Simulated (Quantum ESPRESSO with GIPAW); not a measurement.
# Chemical-shift anisotropy of ³¹P in SiP₂O₇

SiP₂O₇ in the monoclinic space group P2₁/c. Shieldings were computed by the GIPAW method with PBEsol in Quantum ESPRESSO, after the atoms had been relaxed in the given cell. The plot shows what the P site would give in a powder that doesn't spin, from the shielding tensor alone; couplings to other nuclei are left out, and 1.4 ppm of broadening is added. No reference line is used, so all values count from the isotropic shift.

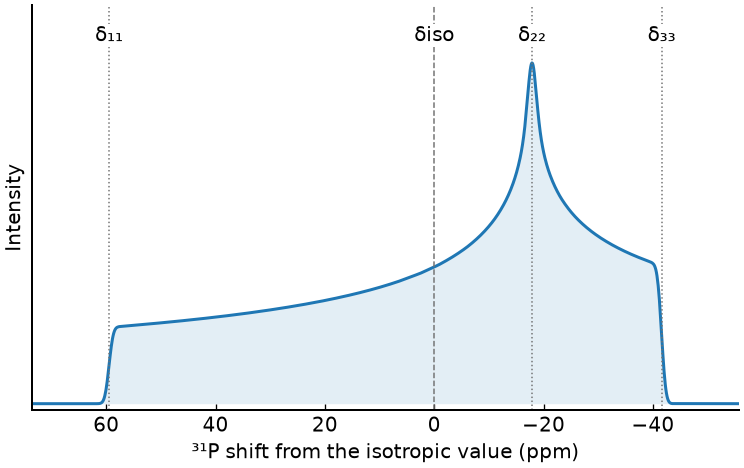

Each P atom has four O at 1.52 to 1.59 Å, one of them bridging. The pattern begins at δ₁₁ = 59.5 ppm, peaks at δ₂₂ = −17.9 ppm and ends at δ₃₃ = −41.6 ppm: the shifts with the field along each of the tensor's own axes. The span is 101.1 ppm. Fast spinning at the magic angle would gather all this into one line at zero, the mean of the three. Whether SiP₂O₇ takes this structure at room conditions isn't tested here.

Wall times in the study that this comes from, which may hold more runs than are used here (PBEsol, SiP2O7, 20 atoms, k-mesh 4×3×3, cutoff 55 Ry), all on 4 MPI ranks of Arm Neoverse V2, shared host:

| program | run | wall time |
| --- | --- | --- |
| Quantum ESPRESSO's pw.x | SCF | 4.2 min |
| Quantum ESPRESSO's gipaw.x | NMR shieldings | 25 min |

Each time is that of one step. Some steps read the files of earlier runs, which need not all be listed here.

[This study's Quantum ESPRESSO runs used a patched development version (8.0dev).]
